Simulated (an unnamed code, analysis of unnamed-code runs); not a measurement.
# Preparing AlClO (Pmmn) as a host crystal, part 2 of 4

Aim: the runs on the perfect crystal AlClO (Pmmn) that a defect calculation needs first.

unnamed code; plane-wave PAW DFT, LDA; relaxation of the host's cell and atoms (the session's first sound run).

So far: Starting point; Host cell relaxation.

### Step 3. Dielectric tensors of the host

The response to a uniform electric field gives the electronic dielectric tensor.

This step: plane-wave PAW DFPT, PBEsol; dielectric tensors, Born charges and zone-centre modes of the host (unnamed code).

eps/input.yaml reads:

```yaml
crystal:
  lattice:
    - [3.1117884139, 0.0, 0.0]
    - [0.0, 3.5963347066, 0.0]
    - [0.0, 0.0, 7.647512039]
  atoms:
    - { symbol: Al, position: [0.5, 0.0, 0.8931245516] }
    - { symbol: Al, position: [0.0, 0.5, 0.1068754484] }
    - { symbol: Cl, position: [0.0, 0.0, 0.6754853163] }
    - { symbol: Cl, position: [0.5, 0.5, 0.3245146837] }
    - { symbol: O, position: [0.5, 0.5, 0.9498004005] }
    - { symbol: O, position: [0.0, 0.0, 0.0501995995] }
basis:
  ecutwfc: 420
hamiltonian:
  xc: pbesol
kpoints:
  mp_grid: { grid: [8, 7, 3] }
scf:
  occupations: { method: fixed }
  max_iter: 100
phonons:
  method: dfpt
  dielectric: true
  rigid_motions: translations
```

The run is started by

```bash
> dft run input.yaml --threads 4 --pin off --max-ram 7536MiB --backend cpu --events-out ev --progress --plain --runs-dir out
```

Numbers of over 12 decimals in the logs are rounded to 6 here.

The log of the run:

```text
[...]
Crystal: 6 atoms, lattice volume = 85.584 Å³
Basis set: ecut = 420 eV, 1659 PW (Γ), exchange–correlation on 48×60×108 points (8 copies of the dense FFT grid, shifted against one another)
Bands: 22, of which v1, the nominal top of the filled ones, is band 16 counted from 1 (15 counted from 0)
Symmetry: 8 space group operations
k-points: 85 of 168 (irreducible under 1 space group operation, time reversal used)
[...]
SCF iter   1: F=—  HF=-4301.668126 eV  |F-HF|=—  |Δ(HF+E_count)|=         —  Δρ=9.58e-3  dr2=6.50e-2  ethr=1.77e-3  ⟨swp⟩=5.0  Hψ=8678  notcnv=0  defer=299
[...]
SCF iter   9: F=-4301.649182 eV  HF=-4301.649182 eV  |F-HF|=9.09e-13  |Δ(HF+E_count)|=  2.56e-10  Δρ=9.22e-8  dr2=5.01e-12  ethr=1.00e-12  ⟨swp⟩=14.2  Hψ=13019  notcnv=0
SCF 1 converged in 9 iterations: F = -4301.649182 eV  dr2 = 5.01e-12
[...]
NSCF: frozen V_eff on 6 k-points
DFPT response loops at Γ: preconditioner auto → none (the input reference at scf.mixing.eps_inf says where Resta's filter doesn't serve); β = 0.50; Broyden in place of MSR1
── the response to a field inside a basis, on 8×8×4 k-points: an SCF that follows is theirs, and a resumed run solves both again ──
Bands: 17, of which v1, the nominal top of the filled ones, is band 16 counted from 1 (15 counted from 0)
k-points: 32 of 256
[...]
Eigensolver: Dense (32 Hₖ)
SCF iter   1: F=—  HF=-4301.641579 eV  |F-HF|=—  |Δ(HF+E_count)|=         —  Δρ=3.48e-4  dr2=2.01e-5  ethr=1.00e-1
[...]
SCF iter   5: F=-4301.641579 eV  HF=-4301.641579 eV  |F-HF|=2.62e-9  |Δ(HF+E_count)|=   8.07e-8  Δρ=4.03e-6  dr2=5.13e-9  ethr=1.10e-9
SCF 1 converged in 5 iterations: F = -4301.641579 eV  dr2 = 5.13e-9
[...]
SCF converged after 9 iterations
Free energy (F): -4301.649182 eV
[...]
Internal energy: -4301.649182 eV  (E = F + TS)
E sigma→0 (E₀):  -4301.649182 eV
Fermi energy:    4.218294 eV
[...]
--- Band table (eV; the first three rows and the last of 85) ---
[...]
[... further k-points left out ...]
--- Phonons (Γ-DFPT): 9 representative perturbations + reference, on 85 of 168 k-points (Σ response iterations 29) ---
  k mesh reduced under 1 symmetry operation, with k and −k counted as one. Each operation leaves every solved perturbation unchanged. A smaller set is not considered because the run solves the response to a homogeneous field
  ASR residual: 9.039e-5 → 0.000e0 eV/Å²; symmetrization residual: 7.704e-6 eV/Å²
  ASR residual per site (eV/Å²): 9.04e-5 9.04e-5 4.53e-5 4.53e-5 4.64e-5 4.64e-5
  Γ frequencies (cm⁻¹): 0.00 0.00 0.00 120.04 152.65 158.95 238.24 246.68 341.03 373.34 393.73 396.49 442.53 518.08 539.14 605.62 657.48 824.82
  ε∞ (high-frequency dielectric tensor):
        3.431043     0.000000     0.000000
        0.000000     2.936275     0.000000
        0.000000     0.000000     3.122863
  ε⁰ (static dielectric tensor: ions relaxed, cell fixed):
        9.451442     0.000000     0.000000
        0.000000     5.080350     0.000000
        0.000000     0.000000     4.653124
  ε⁰ − ε∞ (ionic part):
        6.020399     0.000000     0.000000
        0.000000     2.144075     0.000000
        0.000000     0.000000     1.530261
  softest optical mode at Γ: 120.04 cm⁻¹; the repairs (sum rule, projections) moved no ω² at Γ by more than (1.81 cm⁻¹)²
  Born effective charges Z* (e; rows j = field, columns β = displacement):
    site 0:
         3.28873   -0.00000    0.00000
        -0.00000    2.71180    0.00000
         0.00000    0.00000    2.57604
    site 1:
         3.28873   -0.00000    0.00000
        -0.00000    2.71180    0.00000
         0.00000    0.00000    2.57604
    site 2:
        -1.29121    0.00000    0.00000
        -0.00000   -0.42343    0.00000
         0.00000    0.00000   -0.90865
    site 3:
        -1.29121    0.00000    0.00000
        -0.00000   -0.42343    0.00000
         0.00000    0.00000   -0.90865
    site 4:
        -1.99753    0.00000   -0.00000
         0.00000   -2.28838    0.00000
         0.00000    0.00000   -1.66738
    site 5:
        -1.99753    0.00000   -0.00000
         0.00000   -2.28838    0.00000
         0.00000    0.00000   -1.66738
  Z* charge neutrality: 1.177e-2 e pre-enforcement
  solved inside a basis spanned on kpoints, on 8×8×4 k-points, its susceptibility summed on 12×10×4: ε∞ is read to err by 1.0e-2, Z* by 2.1e-2 e (field_mesh: kpoints solves on kpoints); Z* is corrected for what the basis lacks
  optical modes at Γ without the LO–TO term, one row a degenerate level:
      ω (cm⁻¹)  modes    IR ((D/Å)²/amu)
        120.04      1             0.0000
        152.65      1             0.0000
        158.95      1             0.5760
        238.24      1             1.0293
        246.68      1             0.0000
        341.03      1             0.0000
        373.34      1            31.1446
        393.73      1             1.5230
        396.49      1             0.0000
        442.53      1             0.0000
        518.08      1             0.0000
        539.14      1             0.0000
        605.62      1            18.9180
[...]
optical modes at Γ + LO–TO along q̂ = [1.0000, 0.0000, 0.0000]:
      ω (cm⁻¹)  modes    IR ((D/Å)²/amu)
[...]
optical modes at Γ + LO–TO along q̂ = [0.0000, 1.0000, 0.0000]:
      ω (cm⁻¹)  modes    IR ((D/Å)²/amu)
[...]
optical modes at Γ + LO–TO along q̂ = [0.0000, 0.0000, 1.0000]:
      ω (cm⁻¹)  modes    IR ((D/Å)²/amu)
[...]
238.24      1             1.0293
        246.68      1             0.0000
        341.03      1             0.0000
        373.34      1            31.1446
        396.49      1             0.0000
        402.52      1             0.4974
        442.53      1             0.0000
        518.08      1             0.0000
        539.14      1             0.0000
        657.48      1            27.3360
        723.12      1            19.9437
        824.82      1             0.0000
```

The job ended after 35 s (4 threads of Intel Xeon Platinum 8488C (Sapphire Rapids), shared host; peak memory 1.1 GiB; 2.2 min of CPU time).

Electronic dielectric tensor:

```
3.43 0.00 0.00
0.00 2.94 0.00
0.00 0.00 3.12
```

Static dielectric tensor:

```
9.45 0.00 0.00
0.00 5.08 0.00
0.00 0.00 4.65
```

The principal values of the electronic dielectric tensor are 2.94, 3.12 and 3.43. The principal values of the static dielectric tensor are 4.65, 5.08 and 9.45.

### Step 4. Primitive cell on a dense mesh

A dense mesh gives the host's converged energy, against which the supercell's sampling is tested.

This step: plane-wave PAW DFT, LDA; single point of the host's primitive cell on a dense mesh (unnamed code).

dense/input.yaml, as its differences from eps/input.yaml of step 3:

```diff
@@ -14,12 +14,9 @@
   ecutwfc: 420
+  xc_grid: 2
 hamiltonian:
-  xc: pbesol
+  xc: lda
 kpoints:
-  mp_grid: { grid: [8, 7, 3] }
+  mp_grid: { grid: [9, 8, 4] }
 scf:
-  occupations: { method: fixed }
-  max_iter: 100
-phonons:
-  method: dfpt
-  dielectric: true
-  rigid_motions: translations
+  occupations: { method: fermi_dirac, width: 0.01 }
+  max_iter: 80
```

The log of the run:

```text
[...]
Crystal: 6 atoms, lattice volume = 85.584 Å³
Basis set: ecut = 420 eV, 1659 PW (Γ), exchange–correlation on 48×50×108 points (8 copies of the dense FFT grid, shifted against one another)
Bands: 22, of which v1, the nominal top of the filled ones, is band 16 counted from 1 (15 counted from 0)
Symmetry: 8 space group operations
[...]
k-points: 75 of 288
[...]
SCF iter   1: F=—  HF=-4234.129995 eV  |F-HF|=—  |Δ(HF+E_count)|=         —  Δρ=1.09e-2  dr2=8.83e-2  ethr=1.77e-3  ⟨swp⟩=7.1  Hψ=9629  notcnv=0
[...]
SCF iter   7: F=-4234.102427 eV  HF=-4234.102427 eV  |F-HF|=1.03e-8  |Δ(HF+E_count)|=   3.86e-9  Δρ=6.05e-6  dr2=1.88e-8  ethr=3.13e-10  ⟨swp⟩=3.0  Hψ=3454  notcnv=0
SCF 1 converged in 7 iterations: F = -4234.102427 eV  dr2 = 1.88e-8
[...]
SCF converged after 7 iterations
Free energy (F): -4234.102427 eV
[...]
Internal energy: -4234.102427 eV  (E = F + TS)
E sigma→0 (E₀):  -4234.102427 eV
Fermi energy:    6.979829 eV
[...]
```

It took 1.1 s on 4 threads; peak memory 0.54 GiB; 3.9 s of CPU time.

### Step 5. Self-consistent run

This step: plane-wave PAW DFT, LDA; single point of the defect-free supercell, a test of its k-points (unnamed code).

System of this step: AlClO (Pmmn). The cell holds 48 atoms: 16 Al, 16 Cl and 16 O. Its edges and angles: a = 9.511 Å, b = 9.511 Å, c = 7.648 Å, α = 90.0°, β = 90.0°, γ = 81.7°.

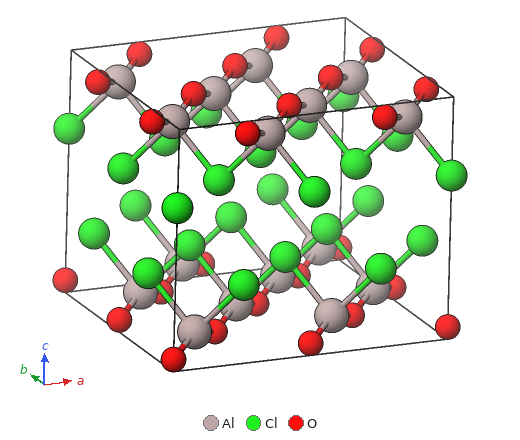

The cell of this step (aluminium light grey, chlorine green, oxygen red). Bonds to atoms that aren't drawn are left out. Some periodic images of atoms are drawn too.

pristine.sampling/input.yaml reads:

```yaml
crystal:
  lattice:
    - [6.2235768279, 7.1926694132, 0.0]
    - [-6.2235768279, 7.1926694132, 0.0]
    - [0.0, 0.0, 7.647512039]
  atoms:
    - { symbol: Al, position: [0.125, 0.375, 0.8931245516] }
    - { symbol: Al, position: [0.375, 0.125, 0.8931245516] }
    - { symbol: Al, position: [0.125, 0.125, 0.1068754484] }
    - { symbol: Al, position: [0.375, 0.375, 0.1068754484] }
    - { symbol: Cl, position: [0.0, 0.0, 0.6754853163] }
    - { symbol: Cl, position: [0.25, 0.25, 0.6754853163] }
    - { symbol: Cl, position: [0.0, 0.25, 0.3245146837] }
    - { symbol: Cl, position: [0.25, 0.0, 0.3245146837] }
    - { symbol: O, position: [0.0, 0.25, 0.9498004005] }
    - { symbol: O, position: [0.25, 0.0, 0.9498004005] }
    - { symbol: O, position: [0.0, 0.0, 0.0501995995] }
    - { symbol: O, position: [0.25, 0.25, 0.0501995995] }
    - { symbol: Al, position: [0.125, 0.875, 0.8931245516] }
    - { symbol: Al, position: [0.375, 0.625, 0.8931245516] }
    - { symbol: Al, position: [0.125, 0.625, 0.1068754484] }
    - { symbol: Al, position: [0.375, 0.875, 0.1068754484] }
    - { symbol: Cl, position: [0.0, 0.5, 0.6754853163] }
    - { symbol: Cl, position: [0.25, 0.75, 0.6754853163] }
    - { symbol: Cl, position: [0.0, 0.75, 0.3245146837] }
    - { symbol: Cl, position: [0.25, 0.5, 0.3245146837] }
    - { symbol: O, position: [0.0, 0.75, 0.9498004005] }
    - { symbol: O, position: [0.25, 0.5, 0.9498004005] }
    - { symbol: O, position: [0.0, 0.5, 0.0501995995] }
    - { symbol: O, position: [0.25, 0.75, 0.0501995995] }
    - { symbol: Al, position: [0.625, 0.375, 0.8931245516] }
    - { symbol: Al, position: [0.875, 0.125, 0.8931245516] }
    - { symbol: Al, position: [0.625, 0.125, 0.1068754484] }
    - { symbol: Al, position: [0.875, 0.375, 0.1068754484] }
    - { symbol: Cl, position: [0.5, 0.0, 0.6754853163] }
    - { symbol: Cl, position: [0.75, 0.25, 0.6754853163] }
    - { symbol: Cl, position: [0.5, 0.25, 0.3245146837] }
    - { symbol: Cl, position: [0.75, 0.0, 0.3245146837] }
    - { symbol: O, position: [0.5, 0.25, 0.9498004005] }
    - { symbol: O, position: [0.75, 0.0, 0.9498004005] }
    - { symbol: O, position: [0.5, 0.0, 0.0501995995] }
    - { symbol: O, position: [0.75, 0.25, 0.0501995995] }
    - { symbol: Al, position: [0.625, 0.875, 0.8931245516] }
    - { symbol: Al, position: [0.875, 0.625, 0.8931245516] }
    - { symbol: Al, position: [0.625, 0.625, 0.1068754484] }
    - { symbol: Al, position: [0.875, 0.875, 0.1068754484] }
    - { symbol: Cl, position: [0.5, 0.5, 0.6754853163] }
    - { symbol: Cl, position: [0.75, 0.75, 0.6754853163] }
    - { symbol: Cl, position: [0.5, 0.75, 0.3245146837] }
    - { symbol: Cl, position: [0.75, 0.5, 0.3245146837] }
    - { symbol: O, position: [0.5, 0.75, 0.9498004005] }
    - { symbol: O, position: [0.75, 0.5, 0.9498004005] }
    - { symbol: O, position: [0.5, 0.5, 0.0501995995] }
    - { symbol: O, position: [0.75, 0.75, 0.0501995995] }
basis:
  ecutwfc: 420
  xc_grid: 2
hamiltonian:
  xc: lda
kpoints:
  mp_grid: { grid: [1, 1, 1] }
scf:
  occupations: { method: fermi_dirac, width: 0.01 }
  max_iter: 80
```

The log of the run:

```text
[...]
Crystal: 48 atoms, lattice volume = 684.668 Å³
Basis set: ecut = 420 eV, 13393 PW (Γ), exchange–correlation on 128×128×108 points (8 copies of the dense FFT grid, shifted against one another)
Bands: 176, of which v1, the nominal top of the filled ones, is band 128 counted from 1 (127 counted from 0)
Symmetry: 64 space group operations
[...]
k-points: 1
[...]
SCF iter   1: F=—  HF=-33872.849737 eV  |F-HF|=—  |Δ(HF+E_count)|=         —  Δρ=1.08e-2  dr2=6.90e-1  ethr=1.77e-3  ⟨swp⟩=8.0  Hψ=904  notcnv=0  defer=20
[...]
SCF iter   6: F=-33872.630469 eV  HF=-33872.630469 eV  |F-HF|=2.45e-7  |Δ(HF+E_count)|=   1.12e-5  Δρ=9.09e-6  dr2=5.54e-7  ethr=2.67e-10  ⟨swp⟩=2.0  Hψ=409  notcnv=0
SCF 1 converged in 6 iterations: F = -33872.630469 eV  dr2 = 5.54e-7
[...]
SCF converged after 6 iterations
Free energy (F): -33872.630469 eV
[...]
Internal energy: -33872.630469 eV  (E = F + TS)
E sigma→0 (E₀):  -33872.630469 eV
Fermi energy:    6.959130 eV
[...]
```

It took 1.2 s on 4 threads; peak memory 0.75 GiB; 3.9 s of CPU time.

Numbers from this step:

| Quantity | Value |
| --- | --- |
| energy over dense mesh | 0.003936 eV/atom |

(Continued in part 3 of 4.)

[Logs are printed without paths, hosts, clocks, repeated set-up lines and the standing remarks that a program may print on its own settings, such as how far it seeks lower states.]

[Hosts, paths, dates, database ids (printed as entryN), source tags and the programs' standing remarks are cut or masked in the printed files.]

[Runs of the host that timed out are not shown.]

[For some hosts the program warned that the k-mesh of the response run may be too coarse for force constants and the static dielectric constant; such warnings are not always shown.]
